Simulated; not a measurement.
**The vacancy V_Cl in SrCl2 (Fm-3m) at charge 0**

Wanted: the geometry of V_Cl at charge 0 in SrCl2 (Fm-3m), and the states that it brings. We take a cell of 135 host atoms with 1 Cl taken out.

Program: an electronic-structure code. Level of theory: plane-wave PAW DFT, LDA; relaxation and single points of a defect supercell. Results are calculated unless marked as measured.

## 1. The starting structure

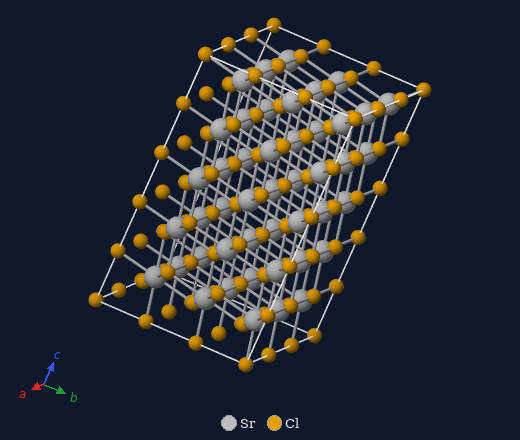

The starting structure, seen from a free direction (strontium light grey, chlorine orange). Bonds to atoms that aren't drawn are left out. Some periodic images of atoms are drawn too.

The cell holds 134 atoms: 45 Sr and 89 Cl. Cell: a = 14.429 Å, b = 14.429 Å, c = 24.048 Å, α = 60.0°, β = 60.0°, γ = 60.0°. It derives from SrCl2 (space group Fm-3m). Nearest the centre at fractional (0.250, 0.583, 0.550): Sr84 at 2.95 Å, Sr39 at 2.95 Å, Sr69 at 2.95 Å, Sr81 at 2.95 Å, Cl41 at 3.40 Å, Cl71 at 3.40 Å, Cl26 at 3.40 Å, Cl38 at 3.40 Å.

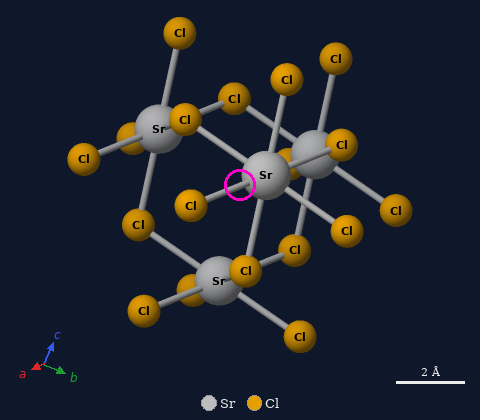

The atoms within 5 Å of the centre. A ring marks the centre wherever it is empty.

Screening for the image-charge correction: ε∞ = 3.02, ε0 = 7.80, from a response run on this crystal (DFPT, PBEsol) at that run's own cell.

The cell's shortest repeat is 14.4 Å.

The run is spin-polarised, with the moment locked to 1 μB.

## 2. Geometry, LDA

Each atom starts 0.05 Å or so off its site in a random direction: a symmetric start keeps its symmetry, and would miss off-centre moves and Jahn–Teller distortions. Forces are taken at the zone centre alone. The electron count is odd, so at least one spin is unpaired; this run locks the moment at 1 μB.

q0_M1.relax_smeared/input.yaml

```yaml
crystal:
  lattice:
    - [0.0, 3.40095888, 3.40095888]
    - [3.40095888, 0.0, 3.40095888]
    - [3.40095888, 3.40095888, 0.0]
  atoms:
    - { symbol: Sr, position: [0.0, 0.0, 0.0] }
    - { symbol: Cl, position: [0.75, 0.75, 0.75] }
    - { symbol: Cl, position: [0.25, 0.25, 0.25] }
  supercell: [3, 3, 5]
  defects: [{ vacancy: 22 }]
basis:
  ecutwfc: 420
  xc_grid: 2
hamiltonian:
  xc: lda
kpoints:
  mp_grid: { grid: [1, 1, 1] }
magnetization:
  spin_polarized: true
  initial_magnetization: 1
  spin_locking: { lock_magnetization: hard }
scf:
  occupations: { method: fermi_dirac, width: 0.01 }
  max_iter: 80
output:
  forces: true
  charged_corrections: { epsilon: 3.02, static_epsilon: 7.8 }
relax:
  f_tol: 0.01
  max_steps: 80
  random_displacement: { amplitude: 0.05, seed: 7 }
checkpoint:
  write: "../q0_M1.relax_smeared.run"
  compress: false
  write_wavefunctions: true
  write_every: 100000
```

The run is started by

```sh
dft run input.yaml --threads 4 --pin off --max-ram 15073MiB --backend cpu --events-out ev --progress --plain --runs-dir out
```

Numbers of over 12 decimals in the logs are rounded to 6 here.

Output:

```text
[... repeated set-up lines and file paths are left out, and long positions are rounded to six places ...]
Engine: dft, aarch64-unknown-linux-gnu
Pseudopotentials: kind: paw
Pseudopotential: Sr, paw, valence charge 10, recommended cutoff 420 eV (normal), Sr.paw
Pseudopotential: Cl, paw, valence charge 7, recommended cutoff 420 eV (normal), Cl.paw
Functional definition: SPW92
  exchange = slater_x
  correlation = pw_c
Crystal: 134 atoms, lattice volume = 3540.354 Å³
Basis set: ecut = 420 eV, 69141 PW (Γ), exchange–correlation on 200×200×324 points (8 copies of the dense FFT grid, shifted against one another)
Bands: 671, of which v1, the nominal top of the filled ones, is band 537 counted from 1 (536 counted from 0)
Symmetry: 1 space group operations
k-points: 1
Non-local potential: Sr, projectors of the file, l = 0: 3, l = 1: 2, l = 2: 2
Non-local potential: Cl, projectors of the file, l = 0: 2, l = 1: 2, l = 2: 2
PAW form: soft (Blöchl's): semilocal exchange-correlation on the pseudo side does not see the compensation charge
PAW frozen core: Sr, regenerated for the run's functional, and the local potential with it (the file was generated under x = pbe(κ = 0.804, μ = 0.219515), c = pbe(β = 0.066725))
PAW frozen core: Cl, regenerated for the run's functional, and the local potential with it (the file was generated under x = pbe(κ = 0.804, μ = 0.219515), c = pbe(β = 0.066725))
PAW one-centre angular grid: Sr, 110 points (default); XC on 64 Gauss nodes
PAW one-centre angular grid: Cl, 110 points (default); XC on 64 Gauss nodes
Initial density: superposition of atomic densities (chi_scale 0.1, normalization cell, long waves kept (reshape's long-wave potential 0.26 eV rms))
Starting moments: Σ|m| = 1 μB on 134 of 134 sites
Initial wavefunctions: pseudopotential atomic-orbital guess
Functional: x = slater, c = lda
SCF iter   1: F=—  HF=-248315.984790 eV  |F-HF|=—  |Δ(HF+E_count)|=         —  Δρ=2.29e-2 (↑2.29e-2 ↓2.29e-2)  dr2=1.46e2  dr2_m=3.18e-2  M=1.000 μB ∫|m|=1.038 μB  β_m=0.30  ethr=3.10e-3  ⟨swp⟩=11.0  Hψ=8120  notcnv=0  defer=40
preconditioner: auto → Resta (q_TF=auto, 2.236 Å⁻¹)  ε∞=4.2  [insulator: Δε(μ)=1.254 eV  Ē_g=9.329 eV  σ=0.010 eV  W_gap=1.00  n_scr=660 (ndim 8)  ℏωp=16.7 eV  f_vac=0.006  D(μ)=0.00/eV (n_scr^D=0)  ε∞_Penn≈4.2]
spin=Collinear: Resta preconditioning applied to the charge; magnetization (m = ρ↑ − ρ↓) channel mixes plain (no charge-response kernel on spin).
SCF iter   2: F=—  HF=-248282.388066 eV  |F-HF|=—  |Δ(HF+E_count)|=    3.36e1  Δρ=1.40e-2 (↑1.39e-2 ↓1.40e-2)  dr2=6.11e1  dr2_m=1.72e-2  M=1.000 μB ∫|m|=1.029 μB  β_m=0.55  ethr=3.10e-3  ⟨swp⟩=4.0  Hψ=2635  notcnv=0  defer=259
SCF iter   3: F=—  HF=-248256.389676 eV  |F-HF|=—  |Δ(HF+E_count)|=    2.60e1  Δρ=3.58e-3 (↑3.55e-3 ↓3.58e-3)  dr2=4.11e0  dr2_m=6.08e-4  M=1.000 μB ∫|m|=1.040 μB  β_m=0.77  ethr=3.10e-3  ⟨swp⟩=5.5  Hψ=3223  notcnv=0  defer=249
SCF iter   4: F=—  HF=-248254.972305 eV  |F-HF|=—  |Δ(HF+E_count)|=    1.42e0  Δρ=1.37e-3 (↑1.37e-3 ↓1.33e-3)  dr2=3.45e-1  dr2_m=9.87e-5  M=1.000 μB ∫|m|=1.091 μB  β_m=0.86  ethr=3.83e-4  ⟨swp⟩=8.0  Hψ=2864  notcnv=0  defer=249
SCF iter   5: F=—  HF=-248254.939338 eV  |F-HF|=—  |Δ(HF+E_count)|=   3.30e-2  Δρ=2.80e-4 (↑2.80e-4 ↓2.65e-4)  dr2=1.74e-2  dr2_m=5.12e-5  M=1.000 μB ∫|m|=1.030 μB  β_m=0.93  ethr=3.21e-5  ⟨swp⟩=5.0  Hψ=2342  notcnv=0  defer=249
SCF iter   6: F=—  HF=-248254.951269 eV  |F-HF|=—  |Δ(HF+E_count)|=   1.19e-2  Δρ=6.33e-5 (↑6.33e-5 ↓5.72e-5)  dr2=6.98e-4  dr2_m=1.58e-5  M=1.000 μB ∫|m|=1.022 μB  β_m=0.96  ethr=1.62e-6  ⟨swp⟩=4.5  Hψ=1680  notcnv=0  defer=249
SCF iter   7: F=—  HF=-248254.953213 eV  |F-HF|=—  |Δ(HF+E_count)|=   1.94e-3  Δρ=2.04e-5 (↑1.92e-5 ↓2.04e-5)  dr2=6.80e-5  dr2_m=4.03e-7  M=1.000 μB ∫|m|=1.020 μB  β_m=0.96  ethr=6.51e-8  ⟨swp⟩=2.0  Hψ=2014  notcnv=0  defer=249
SCF iter   8: F=—  HF=-248254.953239 eV  |F-HF|=—  |Δ(HF+E_count)|=   2.61e-5  Δρ=5.08e-6 (↑5.08e-6 ↓4.63e-6)  dr2=4.07e-6  dr2_m=1.12e-8  M=1.000 μB ∫|m|=1.019 μB  β_m=0.94  ethr=6.34e-9  ⟨swp⟩=2.0  Hψ=1806  notcnv=0  defer=249
SCF iter   9: F=-248254.953240 eV  HF=-248254.953240 eV  |F-HF|=2.82e-8  |Δ(HF+E_count)|=   8.51e-7  Δρ=7.74e-7 (↑7.20e-7 ↓7.74e-7)  dr2=9.35e-8  dr2_m=1.45e-9  M=1.000 μB ∫|m|=1.019 μB  ethr=2.33e-10  ⟨swp⟩=4.0  Hψ=3555  notcnv=0
SCF 1 converged in 9 iterations: F = -248254.953240 eV  dr2 = 9.35e-8
  greatest PAW one-centre occupation: 0.987 electrons in one spin orbital (limit 2), on the Sr atom at site 38 (counted from 0), in its partial waves of l = 0
relax step   1: F+E_penalty+E_count = -248254.95324031 eV  Δ(F+E_penalty+E_count) = +0.000e0 eV  max|allowed force component| = 3.618e-1 eV/Å  Δτ_max = 0.0000 Å  (9 SCF iters, dr2 threshold 2.50e-6 eV, accepted)
[... the SCF cycles and remarks between the steps are left out from here to the last step ...]
relax step   2: F+E_penalty+E_count = -248255.51244236 eV  Δ(F+E_penalty+E_count) = -5.592e-1 eV  max|allowed force component| = 2.632e-1 eV/Å  Δτ_max = 0.1125 Å  (6 SCF iters, dr2 threshold 8.18e-6 eV, accepted)
relax step   3: F+E_penalty+E_count = -248255.66680653 eV  Δ(F+E_penalty+E_count) = -1.544e-1 eV  max|allowed force component| = 1.069e-2 eV/Å  Δτ_max = 0.0545 Å  (6 SCF iters, dr2 threshold 4.33e-6 eV, accepted)
relax step   4: F+E_penalty+E_count = -248255.66680663 eV  Δ(F+E_penalty+E_count) = -1.037e-7 eV  max|allowed force component| = 1.073e-2 eV/Å  Δτ_max = 0.0000 Å  (3 SCF iters, accepted)
SCF iter   1: F=—  HF=-248255.666452 eV  |F-HF|=—  |Δ(HF+E_count)|=         —  Δρ=6.33e-5 (↑6.33e-5 ↓6.32e-5)  dr2=8.74e-4  dr2_m=5.93e-7  M=1.000 μB ∫|m|=1.021 μB  β_m=0.30  ethr=1.21e-6  ⟨swp⟩=5.0  Hψ=2746  notcnv=0  defer=254
SCF iter   2: F=—  HF=-248255.666338 eV  |F-HF|=—  |Δ(HF+E_count)|=   1.13e-4  Δρ=4.17e-5 (↑4.17e-5 ↓4.17e-5)  dr2=3.55e-4  dr2_m=2.67e-7  M=1.000 μB ∫|m|=1.021 μB  β_m=0.55  ethr=8.14e-8  ⟨swp⟩=3.0  Hψ=2463  notcnv=0  defer=254
SCF iter   3: F=—  HF=-248255.666229 eV  |F-HF|=—  |Δ(HF+E_count)|=   1.09e-4  Δρ=9.31e-6 (↑9.31e-6 ↓9.24e-6)  dr2=8.16e-6  dr2_m=4.98e-9  M=1.000 μB ∫|m|=1.021 μB  β_m=0.59  ethr=3.31e-8  ⟨swp⟩=2.0  Hψ=2071  notcnv=0  defer=254
SCF iter   4: F=—  HF=-248255.667456 eV  |F-HF|=—  |Δ(HF+E_count)|=   1.23e-3  Δρ=3.64e-6 (↑3.64e-6 ↓3.62e-6)  dr2=1.40e-6  dr2_m=9.13e-10  M=1.000 μB ∫|m|=1.021 μB  β_m=0.75  ethr=7.61e-10  ⟨swp⟩=2.5  Hψ=2255  notcnv=0  defer=254
SCF iter   5: F=-248255.667455 eV  HF=-248255.667455 eV  |F-HF|=1.45e-8  |Δ(HF+E_count)|=   2.04e-7  Δρ=5.88e-7 (↑5.88e-7 ↓5.86e-7)  dr2=5.63e-8  dr2_m=9.35e-11  M=1.000 μB ∫|m|=1.021 μB  ethr=9.32e-12  ⟨swp⟩=2.5  Hψ=4520  notcnv=0
SCF 5 converged in 5 iterations: F = -248255.667455 eV  dr2 = 5.63e-8
relax step   5: F+E_penalty+E_count = -248255.66745544 eV  Δ(F+E_penalty+E_count) = -6.488e-4 eV  max|allowed force component| = 2.505e-3 eV/Å  Δτ_max = 0.0044 Å  (5 SCF iters, accepted)
NSCF: frozen V_eff on 1 k-points
the band table was solved once a step of the walk had ended and its energy, with any forces and stress, was formed, with the checks that follow a solve (5650 applications of the Hamiltonian). They found nothing against the state; [...]
SCF converged after 5 iterations
Magnetization: 1.0000 μB (537.0000 up, 536.0000 down)
Absolute magnetization: 1.0198 μB (∫|ρ↑−ρ↓|, with the PAW one-centre terms)
Spin contamination: 0.0007 ħ² per cell (⟨S²⟩ above its minimum at these occupations)
Per-site moments (μB) at R_I (Å): [(3.6339749744599967e-5, 1.214792), (2.4026735522294973e-5, 1.214751), (3.577381919918485e-5, 1.214700), [... 131 left out ...]
Free energy (F): -248255.667455 eV
Harris-Foulkes:  -248255.667455 eV  (|F-HF|=1.45e-8)
Internal energy: -248255.667455 eV  (E = F + TS)
E sigma→0 (E₀):  -248255.667455 eV
Fermi energy:    8.055667 (↑ 8.290310, ↓ 5.870632) eV
--- Per-component energies (eV) ---
  E_band       = -6135.468546
  E_kinetic    = 25479.281032
  E_local      = -51584.427002  (includes V_loc(G=0)·N_el)
  E_nonlocal   = 11964.862506
  E_hartree    = 13990.304262
  E_xc         = -17213.422280
  E_vxc        = -18177.148025  (∫ρ·V_xc dr)
  E_paw        = -172521.616689  (= ΣΔE_a)
  E_vpaw       = -1798.654452  (= ΣTr[D̂ρ^β])
  E_aug_tail   = 0.008796  (compensation charges beyond the density's cutoff)
  E_ewald      = -58400.847939
  E_core_change = 30.189858  (= ΣΔE_core)
  E_smearing   = -0.000000  (= −TS)
  E_closure    = 0.000000  (closes the sum)
  Σ components = -248255.667455   (vs F -248255.667455, Δ=0.00e0)
--- Forces (eV/Å), atoms counted from 1 ---
  atom   1  Sr     0.00180127     0.00101428    -0.00120047
  atom   2  Cl    -0.00023384    -0.00002078     0.00017660
  [... 23 atoms left out ...]
  atom  26  Cl    -0.00022288     0.00102547    -0.00030311
  [... 11 atoms left out ...]
  atom  38  Cl     0.00066913     0.00036315    -0.00041559
  atom  39  Sr    -0.00123576     0.00003621     0.00211053
  [... 1 atom left out ...]
  atom  41  Cl     0.00097510     0.00049401    -0.00052988
  [... 26 atoms left out ...]
  atom  68  Cl     0.00172827     0.00169872    -0.00069279
  atom  69  Sr    -0.00076124    -0.00178916     0.00082658
  [... 1 atom left out ...]
  atom  71  Cl    -0.00070555    -0.00011113    -0.00046996
  [... 9 atoms left out ...]
  atom  81  Sr    -0.00121036    -0.00105382     0.00128779
  [... 1 atom left out ...]
  atom  83  Cl     0.00002545     0.00139968    -0.00069409
  atom  84  Sr    -0.00088969    -0.00250619     0.00051415
  [... 50 atoms left out ...]
  max |Σ_I F_I| component: 1.42e-4 eV/Å
--- Band table (eV) ---
  k-point 0 ↑: bands = ["-28.9545", "-28.9534", "-28.9527", "-28.9525", [... 663 left out ...] "10.9875", "11.0113", "11.0137", "11.0389"]
  k-point 0 ↓: bands = ["-28.9539", "-28.9529", "-28.9522", "-28.9520", [... 663 left out ...] "11.0009", "11.0435", "11.0453", "11.0637"]
--- Relaxed structure (5 steps of the walk, 5 accepted, 0 SCFs on fresh bases) ---
  F+E_penalty+E_count = -248255.66745544 eV   max|allowed force component| = 2.505e-3 eV/Å
  atoms:
    - { symbol: Sr, position: [-0.000121, 0.000225, 1.561522708713062e-5] }
    - { symbol: Cl, position: [0.249945, 0.250095, 0.150072] }
    [... 23 atoms left out ...]
    - { symbol: Cl, position: [0.085937, 0.419504, 0.648426] }
    [... 11 atoms left out ...]
    - { symbol: Cl, position: [0.086015, 0.747318, 0.451740] }
    - { symbol: Sr, position: [1.40576415730842e-5, 0.666697, 0.600079] }
    [... 1 atom left out ...]
    - { symbol: Cl, position: [0.086014, 0.747368, 0.648414] }
    [... 26 atoms left out ...]
    - { symbol: Cl, position: [0.413826, 0.419546, 0.451691] }
    - { symbol: Sr, position: [0.333172, 0.333662, 0.600063] }
    [... 1 atom left out ...]
    - { symbol: Cl, position: [0.413936, 0.419472, 0.648466] }
    [... 9 atoms left out ...]
    - { symbol: Sr, position: [0.333227, 0.666762, 0.400105] }
    [... 1 atom left out ...]
    - { symbol: Cl, position: [0.413783, 0.747378, 0.451735] }
    - { symbol: Sr, position: [0.333219, 0.666673, 0.600090] }
    [... 50 atoms left out ...]
```

The job ended after 8.6 min (4 threads of Arm Neoverse V2, shared host; peak memory 11 GiB).

Relaxation path:

```
step  energy less that of the first step (eV)  largest force component (eV/Å)
   1                                   0.0000                          0.3618
   2                                  -0.5592                          0.2632
   3                                  -0.7136                          0.0107
   4                                  -0.7136                          0.0107
   5                                  -0.7142                          0.0025
```

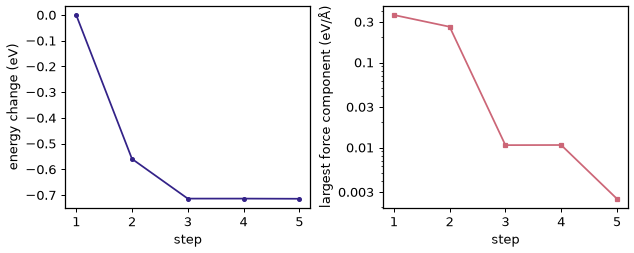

Energy and largest force along the relaxation.

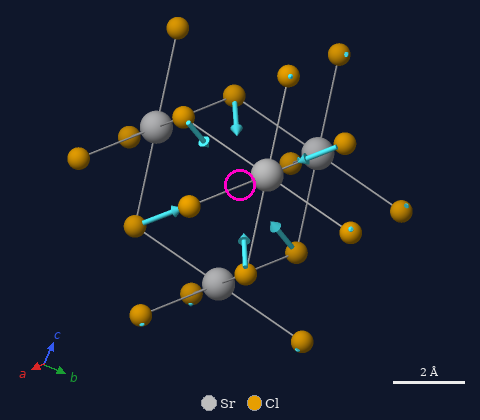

Displacements in the relaxation from the typed sites near the centre, exaggerated, the mean shift taken out; the longest in the cell stands for 0.06 Å. A ring marks the centre wherever it is empty.

The atoms that moved most (Å, from the sites as typed, ahead of the random displacement, the mean shift of all atoms taken out):

```
 atom      dx      dy      dz  length
 Cl83   0.001   0.000  -0.057   0.057
 Cl38   0.000   0.057   0.000   0.057
 Cl41  -0.056   0.000   0.000   0.056
 Cl68   0.056  -0.001   0.000   0.056
 Cl26   0.000  -0.001   0.055   0.055
 Cl71   0.000  -0.054   0.000   0.054
Cl130  -0.020  -0.001   0.001   0.020
Cl124   0.001   0.019  -0.001   0.019
```

The largest force component ends at 0.0025 eV/Å, within the tolerance of 0.01 eV/Å. The energy fell by 0.71 eV, counted from the randomly displaced start.

The atoms nearest to the centre after the run:

```
atom  distance (Å)
Sr69         2.941
Sr81         2.943
Sr39         2.945
Sr84         2.946
Cl68         3.343
Cl38         3.344
Cl83         3.345
Cl26         3.345
Cl71         3.347
Cl41         3.347
```

[end of part 1 of 2]

[Logs are printed without paths, hosts, clocks, repeated set-up lines and the standing remarks that a program may print on its own settings, such as how far it seeks lower states.]

[Hosts, paths, dates, database ids (printed as entryN), source tags and the programs' standing remarks are cut or masked in the printed files.]

[A defect's name tells the site on which it was built; relaxed atoms can leave that site.]

[For some hosts the program warned that the k-mesh of the response run may be too coarse for force constants and the static dielectric constant; such warnings are not shown here.]
